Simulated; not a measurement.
Geometry relaxation, with input and output: C2H4SSi

The run: geometry relaxation of C2H4SSi. Method and program: RKS PBE0-D4/def2-TZVP.

Figures and captions count atoms from 1; the log counts them from 0 in places.

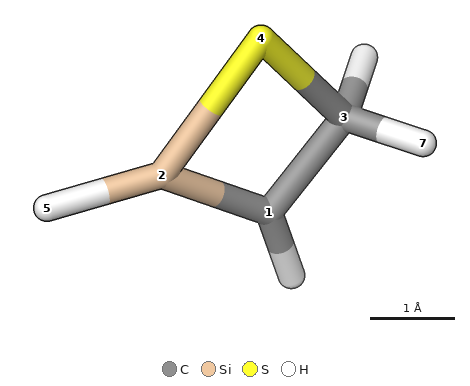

The starting structure (stick view, seen at a tilt; atoms are numbered from 1 in the order of the input). Bond lengths as drawn: C–C 1.52 Å, C–H 1.10 to 1.11 Å, C–S 1.89 Å, C–Si 1.73 Å, H–Si 1.50 Å and S–Si 2.14 Å.

**Input file**
```yaml
crystal:
  periodic: [false, false, false]
  atoms:
    - {symbol: C, position_ang: [0.036677, 0.662058, 0.531980]}
    - {symbol: Si, position_ang: [-0.817650, 0.759525, -0.967692]}
    - {symbol: C, position_ang: [0.441307, -0.789342, 0.356969]}
    - {symbol: S, position_ang: [-0.300284, -1.283578, -1.310599]}
    - {symbol: H, position_ang: [-1.613207, 1.694311, -1.825865]}
    - {symbol: H, position_ang: [0.303900, 1.271852, 1.404194]}
    - {symbol: H, position_ang: [1.538660, -0.959190, 0.287542]}
    - {symbol: H, position_ang: [0.020116, -1.483330, 1.117752]}
basis:
  gaussian: {orbitals: def2-TZVP}
hamiltonian: {xc: pbe0, dispersion: d4}
relax: {f_tol: 0.005, max_steps: 200}
```

Machine: 2 threads of Arm Neoverse V1, 95 GiB of memory available, shared host.

Launched with:
```bash
dft run in.yaml --threads 2 --pin off --events-out ev --progress --plain --max-ram 4352MiB
```

**The program's output**
```
Functional definition: PBE0
  name "PBE0"
  cite "Adamo & Barone, J. Chem. Phys. 110, 6158 (1999) doi:10.1063/1.478522"
  cite "Perdew, Burke & Ernzerhof, Phys. Rev. Lett. 77, 3865 (1996) doi:10.1103/PhysRevLett.77.3865"
  parent pbe
  parameter a = 0.25
  parameter kappa = 0.804
  parameter beta = 0.06672455060314922
  exchange = (1 - a)*pbe_x(kappa = kappa, mu = beta*pi^2/3) + a*exact_x
  correlation = pbe_c(beta = beta)
1075 factors; their error is unknown
mean field evaluation 1: about -20831.0561 eV, gradient 6.6e1 eV
mean field evaluation 2: about -20786.7729 eV, gradient 1.3e2 eV
mean field evaluation 4: about -20842.0960 eV, gradient 7.3e0 eV
mean field evaluation 8: about -20842.2597 eV, gradient 2.1e-1 eV
mean field evaluation 16: about -20842.3082 eV, gradient 6.1e-4 eV
mean field -20842.30824280 eV, -765.9407004989 hartree, gradient 3.5e-5 eV, S^2 0.000000; 0 other end points of the search recorded, 0 dependent functions left out
the calculation of the forces begins
reference -20842.30827100 eV, -765.9407015353 hartree; 23, 23 occupied and 137, 137 virtual orbitals, 1075 factors
relax step   1: F+E_penalty+E_count = -20842.48750089 eV  Δ(F+E_penalty+E_count) = +0.000e0 eV  max|allowed force component| = 7.421e-1 eV/Å  Δτ_max = 0.0000 Å  (30 SCF iters, accepted)
these checks for a lower state are left out or cut short: starts, cluster_reference, orbital_swaps, neighbouring_geometries, increment
1075 factors; their error is unknown
mean field -20842.35390729 eV, -765.9423786379 hartree, gradient 1.5e-5 eV, S^2 0.000000; 0 other end points of the search recorded, 0 dependent functions left out
the calculation of the forces begins
reference -20842.35393530 eV, -765.9423796672 hartree; 23, 23 occupied and 137, 137 virtual orbitals, 1075 factors
relax step   2: F+E_penalty+E_count = -20842.53314005 eV  Δ(F+E_penalty+E_count) = -4.564e-2 eV  max|allowed force component| = 3.026e-1 eV/Å  Δτ_max = 0.0265 Å  (34 SCF iters, accepted)
these checks for a lower state are left out or cut short: starts, cluster_reference, orbital_swaps, neighbouring_geometries, increment
1075 factors; their error is unknown
mean field evaluation 32: about -20842.3609 eV, gradient 1.4e-5 eV
mean field -20842.36090939 eV, -765.9426359603 hartree, gradient 1.4e-5 eV, S^2 0.000000; 0 other end points of the search recorded, 0 dependent functions left out
the calculation of the forces begins
reference -20842.36093732 eV, -765.9426369867 hartree; 23, 23 occupied and 137, 137 virtual orbitals, 1075 factors
relax step   3: F+E_penalty+E_count = -20842.53932174 eV  Δ(F+E_penalty+E_count) = -6.182e-3 eV  max|allowed force component| = 6.663e-2 eV/Å  Δτ_max = 0.0197 Å  (34 SCF iters, accepted)
these checks for a lower state are left out or cut short: starts, cluster_reference, orbital_swaps, neighbouring_geometries, increment
1075 factors; their error is unknown
mean field -20842.36107161 eV, -765.9426419218 hartree, gradient 1.4e-5 eV, S^2 0.000000; 0 other end points of the search recorded, 0 dependent functions left out
the calculation of the forces begins
reference -20842.36109954 eV, -765.9426429482 hartree; 23, 23 occupied and 137, 137 virtual orbitals, 1075 factors
relax step   4: F+E_penalty+E_count = -20842.53965184 eV  Δ(F+E_penalty+E_count) = -3.301e-4 eV  max|allowed force component| = 4.799e-2 eV/Å  Δτ_max = 0.0033 Å  (33 SCF iters, accepted)
these checks for a lower state are left out or cut short: starts, cluster_reference, orbital_swaps, neighbouring_geometries, increment
1075 factors; their error is unknown
mean field -20842.36115193 eV, -765.9426448736 hartree, gradient 1.4e-5 eV, S^2 0.000000; 0 other end points of the search recorded, 0 dependent functions left out
the calculation of the forces begins
reference -20842.36117986 eV, -765.9426459001 hartree; 23, 23 occupied and 137, 137 virtual orbitals, 1075 factors
relax step   5: F+E_penalty+E_count = -20842.53974158 eV  Δ(F+E_penalty+E_count) = -8.974e-5 eV  max|allowed force component| = 1.846e-2 eV/Å  Δτ_max = 0.0023 Å  (35 SCF iters, accepted)
these checks for a lower state are left out or cut short: starts, cluster_reference, orbital_swaps, neighbouring_geometries, increment
1075 factors; their error is unknown
mean field -20842.36119201 eV, -765.9426463467 hartree, gradient 1.4e-5 eV, S^2 0.000000; 0 other end points of the search recorded, 0 dependent functions left out
the calculation of the forces begins
reference -20842.36121994 eV, -765.9426473731 hartree; 23, 23 occupied and 137, 137 virtual orbitals, 1075 factors
relax step   6: F+E_penalty+E_count = -20842.53975845 eV  Δ(F+E_penalty+E_count) = -1.687e-5 eV  max|allowed force component| = 3.249e-3 eV/Å  Δτ_max = 0.0016 Å  (35 SCF iters, accepted)
1075 factors; their error is unknown
mean field evaluation 64: about -20841.7497 eV, gradient 1.2e1 eV
```

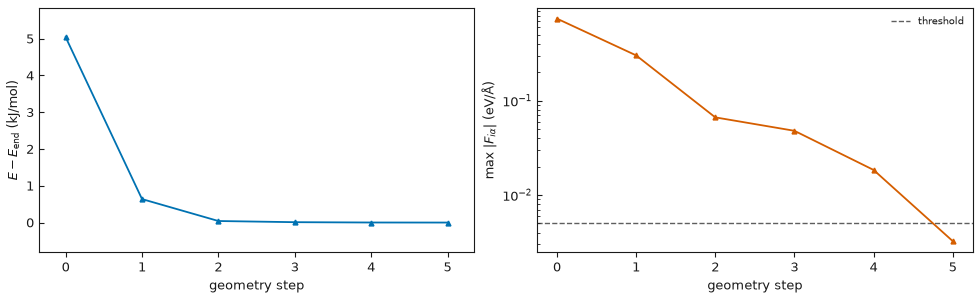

Progress of the relaxation, step by step (the first geometry is step 0 here and step 1 in the log).

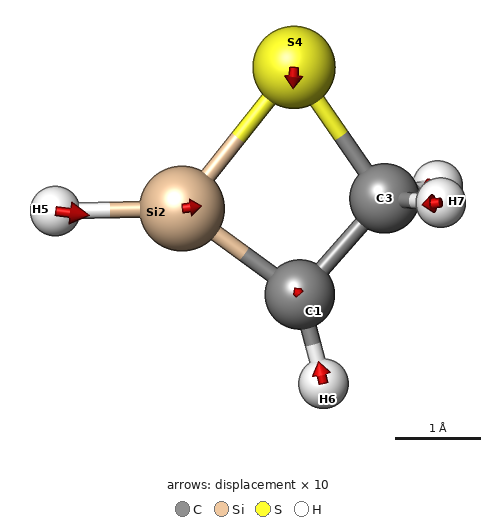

The starting structure with the displacements as red arrows, magnified 10 times (ball-and-stick view, seen at a tilt). The two geometries are laid on each other by the best rigid fit. H5 moves most after the best rigid fit: 0.042 Å. Largest moves by element: H 0.042 Å, S 0.026 Å, Si 0.024 Å, C 0.010 Å. Distances before and after: Si2–S4 2.135 → 2.096 Å, C1–Si2 1.729 → 1.701 Å, C3–S4 1.891 → 1.864 Å, C3–H7 1.113 → 1.094 Å. The energy falls by 5.04 kJ/mol in 5 geometry steps. Largest force component: 0.74 eV/Å at the start, 0.0032 eV/Å at the end. (Atoms are counted from 1 in the order of the input.)

```
mean field -20842.36119201 eV, -765.9426463467 hartree, gradient 1.4e-5 eV, S^2 0.000000; 1 other end points of the search recorded, 0 dependent functions left out
the calculation of the forces begins
reference -20842.36121994 eV, -765.9426473731 hartree; 23, 23 occupied and 137, 137 virtual orbitals, 1075 factors
Total energy: -20842.53978638 eV, -765.9492095685 hartree
Atom 0 at     0.031807     0.660163     0.522900 Å, force    -0.001108     0.002344    -0.001014 eV/Å
Atom 1 at    -0.805950     0.742205    -0.955176 Å, force     0.000649    -0.001292     0.000414 eV/Å
Atom 2 at     0.437557    -0.786483     0.351509 Å, force     0.000888     0.001939     0.003249 eV/Å
Atom 3 at    -0.298460    -1.263638    -1.293306 Å, force    -0.000562    -0.000942    -0.001772 eV/Å
Atom 4 at    -1.589365     1.673131    -1.798689 Å, force     0.000365    -0.000570     0.000367 eV/Å
Atom 5 at     0.297160     1.255406     1.382701 Å, force     0.000927    -0.001774     0.000683 eV/Å
Atom 6 at     1.517653    -0.945488     0.281840 Å, force    -0.000900     0.000090    -0.000827 eV/Å
Atom 7 at     0.019117    -1.462989     1.102502 Å, force    -0.000259     0.000206    -0.001100 eV/Å
Dipole moment:    -0.034157     0.180106     0.051165 e Å
```

**Trajectory as extended XYZ (Å, eV, eV/Å), 6 frames, from step=1 to step=6**
```
8
Properties=species:S:1:pos:R:3:forces:R:3 step=1 energy=-20842.48750
C     0.0367    0.6621    0.5320   -0.2379   0.1369  -0.3409
Si   -0.8176    0.7595   -0.9677    0.4155  -0.4807   0.4618
C     0.4413   -0.7893    0.3570    0.1740  -0.3655   0.0750
S    -0.3003   -1.2836   -1.3106    0.0162   0.7421   0.4996
H    -1.6132    1.6943   -1.8259    0.1709  -0.1750   0.1966
H     0.3039    1.2719    1.4042   -0.1493  -0.3583  -0.4983
H     1.5387   -0.9592    0.2875   -0.5744   0.1177   0.0102
H     0.0201   -1.4833    1.1178    0.1848   0.3829  -0.4040
8
Properties=species:S:1:pos:R:3:forces:R:3 step=2 energy=-20842.53314
C     0.0337    0.6569    0.5249   -0.1336   0.1273  -0.1697
Si   -0.8118    0.7493   -0.9626    0.2182  -0.1575   0.3026
C     0.4422   -0.7884    0.3588   -0.0259  -0.1181  -0.1190
S    -0.3006   -1.2646   -1.2979    0.0469   0.1288   0.1650
H    -1.5980    1.6827   -1.8076    0.0436  -0.0451   0.0503
H     0.2963    1.2618    1.3847   -0.0325  -0.0981  -0.1193
H     1.5266   -0.9529    0.2850   -0.1735   0.0420   0.0074
H     0.0212   -1.4727    1.1090    0.0568   0.1207  -0.1174
8
Properties=species:S:1:pos:R:3:forces:R:3 step=3 energy=-20842.53932
C     0.0333    0.6592    0.5243   -0.0424   0.0641  -0.0337
Si   -0.8043    0.7408   -0.9536   -0.0020  -0.0138  -0.0114
C     0.4377   -0.7849    0.3528    0.0011  -0.0666  -0.0417
S    -0.2986   -1.2651   -1.2951    0.0090   0.0368   0.0406
H    -1.5875    1.6717   -1.7950   -0.0125   0.0150  -0.0149
H     0.2943    1.2604    1.3807    0.0199  -0.0173   0.0244
H     1.5163   -0.9465    0.2801    0.0329  -0.0026   0.0079
H     0.0182   -1.4633    1.1001   -0.0060  -0.0155   0.0287
8
Properties=species:S:1:pos:R:3:forces:R:3 step=4 energy=-20842.53965
C     0.0322    0.6589    0.5230   -0.0125   0.0480   0.0056
Si   -0.8055    0.7419   -0.9549   -0.0029  -0.0002  -0.0047
C     0.4382   -0.7861    0.3528   -0.0056  -0.0328  -0.0292
S    -0.2987   -1.2634   -1.2936    0.0085  -0.0077   0.0102
H    -1.5889    1.6736   -1.7972   -0.0015   0.0011  -0.0022
H     0.2952    1.2581    1.3807    0.0096  -0.0118   0.0104
H     1.5178   -0.9466    0.2814    0.0042   0.0027   0.0037
H     0.0191   -1.4641    1.1020    0.0002   0.0008   0.0062
8
Properties=species:S:1:pos:R:3:forces:R:3 step=5 energy=-20842.53974
C     0.0319    0.6596    0.5228   -0.0042   0.0185   0.0034
Si   -0.8059    0.7423   -0.9552    0.0003  -0.0028  -0.0009
C     0.4378   -0.7866    0.3520    0.0000  -0.0086  -0.0050
S    -0.2984   -1.2635   -1.2933    0.0014  -0.0032   0.0003
H    -1.5894    1.6737   -1.7983    0.0015  -0.0023   0.0012
H     0.2964    1.2565    1.3819    0.0036  -0.0071   0.0023
H     1.5179   -0.9461    0.2819   -0.0031   0.0022   0.0003
H     0.0193   -1.4636    1.1025    0.0005   0.0034  -0.0016
8
Properties=species:S:1:pos:R:3:forces:R:3 step=6 energy=-20842.53976
C     0.0318    0.6602    0.5229   -0.0011   0.0023  -0.0010
Si   -0.8060    0.7422   -0.9552    0.0006  -0.0013   0.0004
C     0.4376   -0.7865    0.3515    0.0009   0.0019   0.0032
S    -0.2985   -1.2636   -1.2933   -0.0006  -0.0009  -0.0018
H    -1.5894    1.6731   -1.7987    0.0004  -0.0006   0.0004
H     0.2972    1.2554    1.3827    0.0009  -0.0018   0.0007
H     1.5177   -0.9455    0.2818   -0.0009   0.0001  -0.0008
H     0.0191   -1.4630    1.1025   -0.0003   0.0002  -0.0011
```

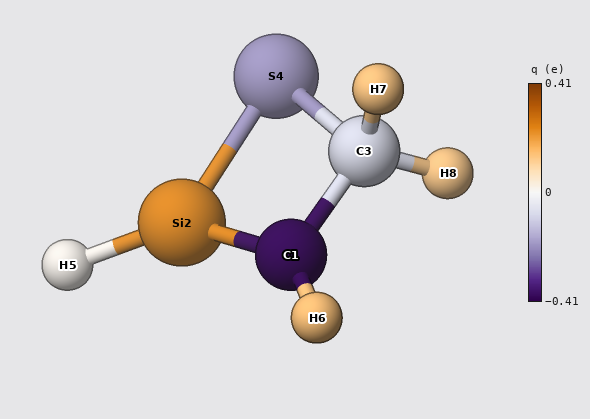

Mulliken charges, as the colour of each atom (ball-and-stick view, seen at a tilt; atoms are numbered from 1 in the order of the input). By element: C −0.39 to −0.07, Si +0.24, S −0.20 and H +0.02 to +0.14 e.

**Results in brief**

| quantity | value |
| --- | --- |
| outcome | converged |
| total energy | −20842.5398 eV |
| mean-field energy | −20842.3612 eV |
| dispersion energy | −0.1786 eV |
| SCF solution under orbital rotations | stable |
| largest force (length of the vector) at the end | 0.004 eV/Å |
| dipole moment | 0.91 D |
| wall time | 32 s (CPU time 60 s) |
| peak memory | 0.35 GiB |
